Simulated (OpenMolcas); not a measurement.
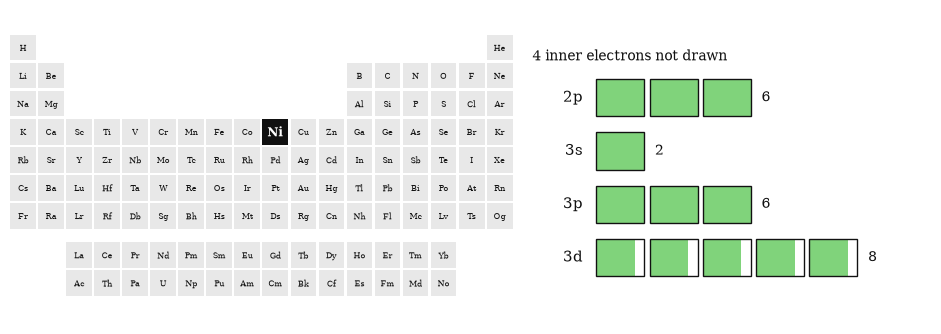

*Left, the place of nickel in the periodic table; right, the outer shells of the leading configuration of the lowest level: a box for each of the 2l + 1 orbitals, shaded by the share of the shell that is filled, with the electron count at the right.*

## Multiconfigurational calculation for Ni²⁺

- system: Ni²⁺, among 2 point charges of −2.5 e at 1.99 Å, linear (D∞h), whose field is part of the energies.
- method: state-averaged SS-CASPT2, IPEA shift 0.25, imaginary shift 0.1 hartree, closed shells 3s 3p correlated, active space 8 electrons in the shell 3d, basis ANO-RCC-VDZP, DKH2 scalar Hamiltonian, spin-orbit coupling by RASSI with atomic mean-field integrals (OpenMolcas)

### Input file
```
&GATEWAY
Coord
1

Ni 0.0 0.0 0.0
Basis=ANO-RCC-VDZP
Group=XYZ
NoMove
AngMom=0.0 0.0 0.0
AMFI
XField
1 Angstrom 0
0.000000 0.000000 1.990000 -2.500000
&SEWARD
&RASSCF
FileOrb=start.orb
Symmetry=1
Spin=3
nActEl=8 0 0
Inactive=3 6
Ras2=5 0
CIRoot=10 10 1
SDav=10
CIMx=300
Iter=120 100
PrWF=0.3
OrbListing=Nothing
MaxOrb=0
>>> COPY $Project.JobIph JOB001
&RASSCF
FileOrb=start.orb
Symmetry=1
Spin=1
nActEl=8 0 0
Inactive=3 6
Ras2=5 0
CIRoot=15 15 1
SDav=15
CIMx=300
Iter=120 100
PrWF=0.3
OrbListing=Nothing
MaxOrb=0
>>> COPY $Project.JobIph JOB002
&RASSI
NrOfJobIphs=2 10 15
1 2 3 4 5 6 7 8 9 10
1 2 3 4 5 6 7 8 9 10 11 12 13 14 15
IphNames
JOB001
JOB002
EJob
SpinOrbit
DIPRint=1.0
SOCoupling=1000.0
Subsets=2
Property=9
'ANGMOM' 1 'ANGMOM' 2 'ANGMOM' 3 'MLTPL  1' 1 'MLTPL  1' 2 'MLTPL  1' 3
'AMFI' 1 'AMFI' 2 'AMFI' 3
SOProperty=3
'ANGMOM' 1 'ANGMOM' 2 'ANGMOM' 3
>>> COPY JOB001 $Project.JobIph
&CASPT2
Multistate=10 1 2 3 4 5 6 7 8 9 10
NoMult
Frozen=2 3
IPEA=0.25
Imaginary=0.1
MaxIter=60
WThr=0.0 0.3 0.05
PrWF=0.5
NoMix
>>> COPY JOB002 $Project.JobIph
&CASPT2
Multistate=15 1 2 3 4 5 6 7 8 9 10 11 12 13 14 15
NoMult
Frozen=2 3
IPEA=0.25
Imaginary=0.1
MaxIter=60
WThr=0.0 0.3 0.05
PrWF=0.5
NoMix
```

The file start.orb holds starting orbitals from an earlier step. A driver script formed the levels outside the program, from RASSI's spin-orbit matrix and the CASPT2 energies (for multi-state variants, the effective Hamiltonian), averaged over the components of each term or state. The log and the time are those of the CASPT2 step.

Hardware: 1 thread of Arm Neoverse V2, 24 GiB of memory available, shared host.

Launched with:
```bash
OMP_NUM_THREADS=1 MOLCAS_MEM=1689 MOLCAS_PROJECT=a pymolcas a.inp > a.log  # once for each step of the input, in one work folder
```

### The program's output (extracts)
```
--- CASPT2 ---
Orbital specifications:
      -----------------------

      Symmetry species                           1   2
                                                ag  au
      Frozen orbitals                            2   3
      Inactive orbitals                          1   3
      Active orbitals                            5   0
      Secondary orbitals                         7  13
      Deleted orbitals                           0   0
      Number of basis functions                 15  19
Type of calculation                        SS-CASPT2
      Fock operator                              state-specific
      IPEA shift                                 0.25
      Real shift                                 0.00
      Imaginary shift                            0.10
      The input orbitals will be transformed to quasi-canonical
Reference energy:       -1520.8933645393
      E2 (Non-variational):      -0.4772552980
      Shift correction:          -0.0001555981
      E2 (Variational):          -0.4774108961
      Total energy:           -1521.3707754354
      Residual norm:              0.0000004438
      Reference weight:           0.92978
      Contributions to the CASPT2 correlation energy
      Active & Virtual Only:         -0.2416036260
      One Inactive Excited:          -0.1807423902
      Two Inactive Excited:          -0.0549092818
Reference energy:       -1520.8909044008
      E2 (Non-variational):      -0.4755453177
      Shift correction:          -0.0001850819
      E2 (Variational):          -0.4757303995
      Total energy:           -1521.3666348003
      Residual norm:              0.0000007526
      Reference weight:           0.92939
      Contributions to the CASPT2 correlation energy
      Active & Virtual Only:         -0.2400369740
      One Inactive Excited:          -0.1803396109
      Two Inactive Excited:          -0.0551687328
::    CASPT2 Root  1     Total energy:  -1521.37077544
::    CASPT2 Root  2     Total energy:  -1521.36663480
::    CASPT2 Root  3     Total energy:  -1521.36663481
::    CASPT2 Root  4     Total energy:  -1521.33779567
::    CASPT2 Root  5     Total energy:  -1521.33779578
::    CASPT2 Root  6     Total energy:  -1521.33585711
::    CASPT2 Root  7     Total energy:  -1521.33585887
::    CASPT2 Root  8     Total energy:  -1521.28363365
::    CASPT2 Root  9     Total energy:  -1521.28363365
::    CASPT2 Root 10     Total energy:  -1521.21741571
--- CASPT2 ---
Orbital specifications:
      -----------------------

      Symmetry species                           1   2
                                                ag  au
      Frozen orbitals                            2   3
      Inactive orbitals                          1   3
      Active orbitals                            5   0
      Secondary orbitals                         7  13
      Deleted orbitals                           0   0
      Number of basis functions                 15  19
Type of calculation                        SS-CASPT2
      Fock operator                              state-specific
      IPEA shift                                 0.25
      Real shift                                 0.00
      Imaginary shift                            0.10
      The input orbitals will be transformed to quasi-canonical
Reference energy:       -1520.8219120095
      E2 (Non-variational):      -0.4688152768
      Shift correction:          -0.0001264915
      E2 (Variational):          -0.4689417684
      Total energy:           -1521.2908537778
      Residual norm:              0.0000005542
      Reference weight:           0.93472
      Contributions to the CASPT2 correlation energy
      Active & Virtual Only:         -0.2340771397
      One Inactive Excited:          -0.1773182569
      Two Inactive Excited:          -0.0574198802
Reference energy:       -1520.8173390476
      E2 (Non-variational):      -0.4918648148
      Shift correction:          -0.0001850801
      E2 (Variational):          -0.4920498949
      Total energy:           -1521.3093889425
      Residual norm:              0.0000002852
      Reference weight:           0.92584
      Contributions to the CASPT2 correlation energy
      Active & Virtual Only:         -0.2479708862
      One Inactive Excited:          -0.1829006450
      Two Inactive Excited:          -0.0609932835
::    CASPT2 Root  1     Total energy:  -1521.29085378
::    CASPT2 Root  2     Total energy:  -1521.30938894
::    CASPT2 Root  3     Total energy:  -1521.30938891
::    CASPT2 Root  4     Total energy:  -1521.29628834
::    CASPT2 Root  5     Total energy:  -1521.29628834
::    CASPT2 Root  6     Total energy:  -1521.26807326
::    CASPT2 Root  7     Total energy:  -1521.26392699
::    CASPT2 Root  8     Total energy:  -1521.26392699
::    CASPT2 Root  9     Total energy:  -1521.25511369
::    CASPT2 Root 10     Total energy:  -1521.25511373
::    CASPT2 Root 11     Total energy:  -1521.23215916
::    CASPT2 Root 12     Total energy:  -1521.23215316
::    CASPT2 Root 13     Total energy:  -1521.18237090
::    CASPT2 Root 14     Total energy:  -1521.18227243
::    CASPT2 Root 15     Total energy:  -1521.09989108
```

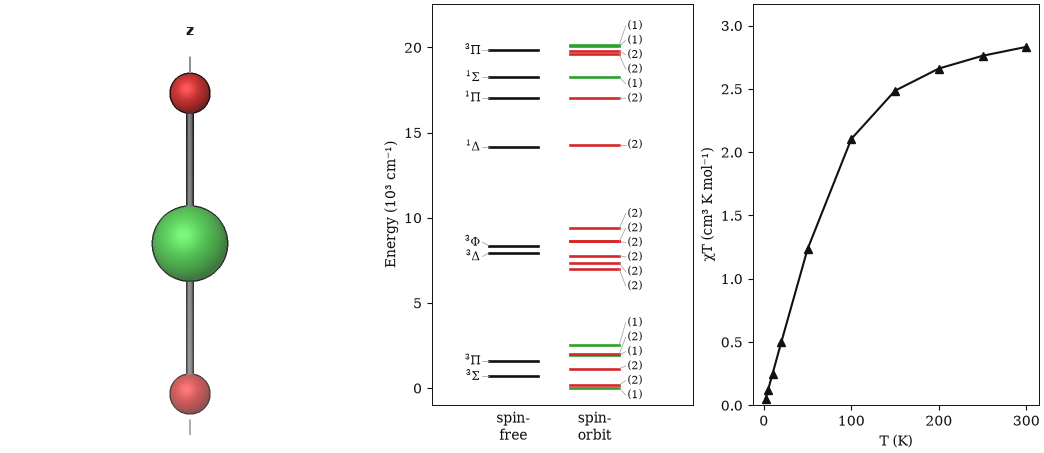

*Ni²⁺ (3d⁸) among 2 point charges of −2.5 e at 1.99 Å, arranged as: linear (D∞h), with its levels and susceptibility. Labels give the representation in O, Td, D4 or D3 as the site allows (double group for half-integer spin) where it could be assigned and, in brackets, the degeneracy; spin-free states, where drawn, share the zero of the spin-orbit levels. Powder susceptibility by Van Vleck's formula.*

The ground level is non-degenerate, 100 % from states of spin multiplicity 3. The next level lies at 184 cm⁻¹. The lowest spin-free state is ³Σ, from the free-ion F term; of the same spin there follow at 909 cm⁻¹ (³Π), 7,240 cm⁻¹ (³Δ) and 7,660 cm⁻¹ (³Φ) above it. χT is 0.0499 cm³ K mol⁻¹ at 2 K and 2.83 at 300 K, an effective moment of 4.76 μB.

### Summary

- outcome: converged
- energy of the lowest spin-free term: −1521.37078 hartree
- energy of the lowest spin-orbit level: −1521.37396 hartree
- CASPT2 correlation energy: −0.4774 hartree
- largest spread among components of a term: 21.6 cm⁻¹
- lowest reference weight: 0.922
- wall time: 1.4 s

### Remarks

To bear in mind: point charges lack covalency, field too small at true ligand charges.
